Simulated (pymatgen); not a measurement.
# SrSi: X-ray powder diffraction

SrSi is orthorhombic, space group Cmcm (No. 63). This is a computed pattern, not a measured one: kinematic X-ray intensities for Ag Kα radiation (0.5609 Å) from 0° to 20°, with a B factor of 0.3 Å² and neutral spherical atoms. Lines under 0.5 % of the strongest are left out.

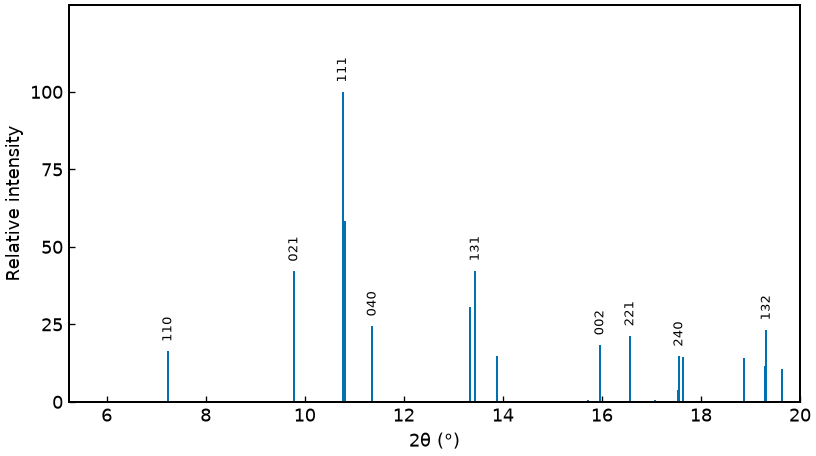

## Read from the plot

1. What d belongs to the highest line, at 2θ = 10.77°?
2. Where would the line at 10.82° stand with Co Kα radiation (1.79026 Å)?

## Answers

1. d = λ / (2 sin θ) = 0.5609 / (2 × sin 5.385°) = 2.988 Å; the planes are (111).
2. The spacing stays at 2.975 Å, so sin θ = 1.79026 / (2 × 2.975) = 0.3009 and 2θ = 35.0°.

Cost of the run (pymatgen, X-ray powder pattern, SrSi): 1.6 s of wall time on 1 thread of Arm Neoverse V1, shared host.
